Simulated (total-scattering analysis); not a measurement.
# Neighbours and bond angles in liquid K(I₀.₆₄,Br₀.₃₆)

600 atoms of liquid K(I₀.₆₄,Br₀.₃₆) at 1200 K were simulated by classical molecular dynamics, Lennard-Jones and Coulomb ion parameters for SPC/E (Joung and Cheatham, J. Phys. Chem. B 112, 9020 (2008)), full charges. The density is 1.94 g/cm³. All curves are averages over 8.4 ps. How it was made: 600 atoms placed at random at 2.49 g/cm³, melted at 1800 K for 8 ps, cooled at 100 K/ps. Whether it lies above its melting point isn't tested.

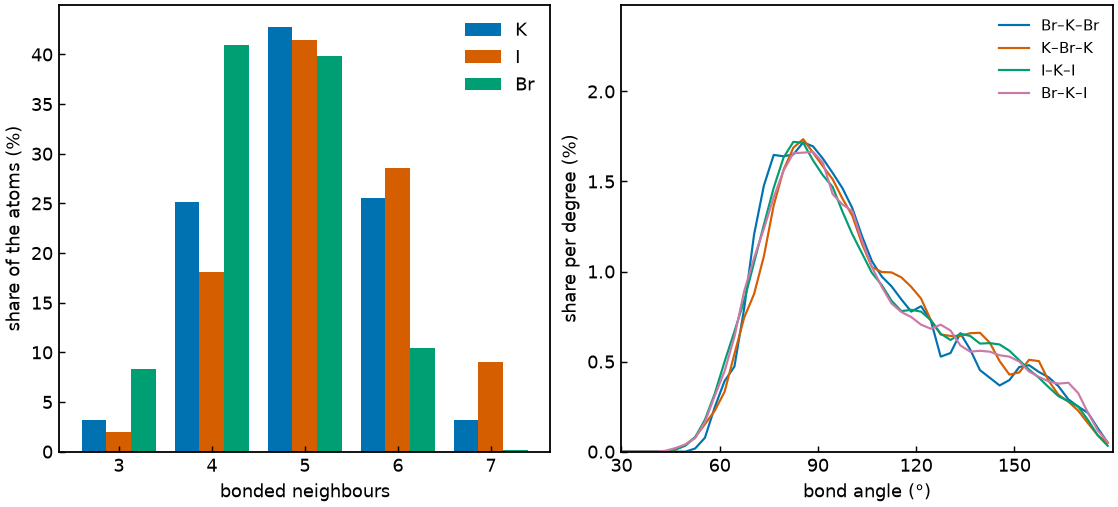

Two atoms count as bonded up to 5.28 Å for K–I and 4.76 Å for K–Br, each the first minimum of its pair function. 43 % of the K atoms have five neighbours (5.00 on average). 42 % of the I atoms have five neighbours (5.27 on average). Br atoms have four or five neighbours about equally often (41 and 40 %; 4.53 on average). The Br–K–Br angle is most common between 74° and 98°. The K–Br–K angle spreads widely and is most common between 80° and 98°. The I–K–I angle spreads widely and is most common between 76° and 94°.

Cost of the run (LAMMPS, dynamics of 15146 steps in all, K25I16Br9, 600 atoms): 21 s of wall time on 1 thread of Arm Neoverse V2, shared host.
